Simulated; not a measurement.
# Which axis? Three views of BiRh

BiRh (space group P6₃/mmc, No. 194), a = 4.118 Å and c = 5.665 Å. The picture shows the structure after relaxing cell and atoms with PBE with D3(BJ) dispersion.

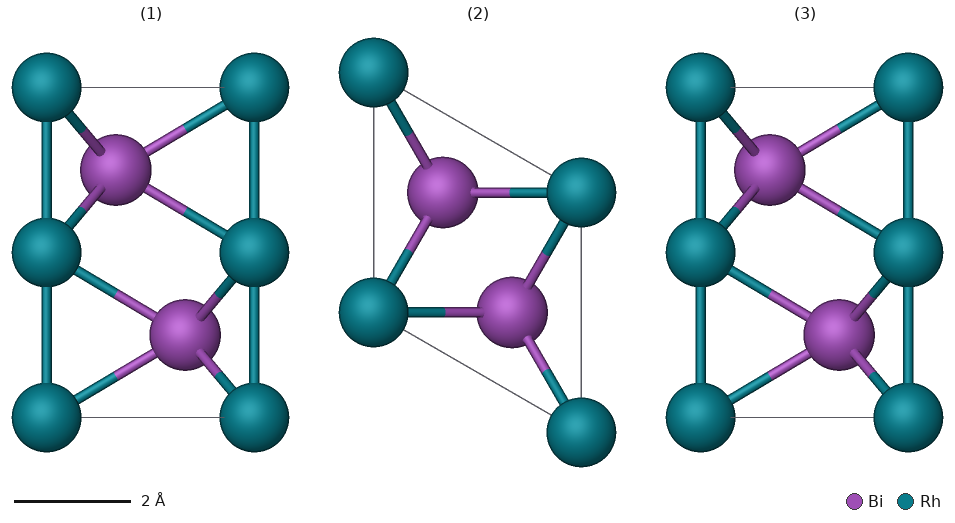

## Questions

1. Which panel looks down c?

## Answers

1. Panel (2). Down c the outline of a hexagonal cell is a rhombus with angles of 60° and 120°, 4.12 Å on a side. The other two show rectangles of 3.57 by 5.67 Å, since a and b make an angle of 120° and so one of them is seen foreshortened.

Atoms that lie behind one another merge in such a view: the 14 balls drawn show at 8 places down a, 8 places down b and 6 places down c.

Cost of the run (cell relaxation, PBE+D3(BJ), BiRh, 4 atoms, k-mesh 12×12×6, cutoff 420 eV): 14 s of wall time on 4 threads of Arm Neoverse V2, shared host.
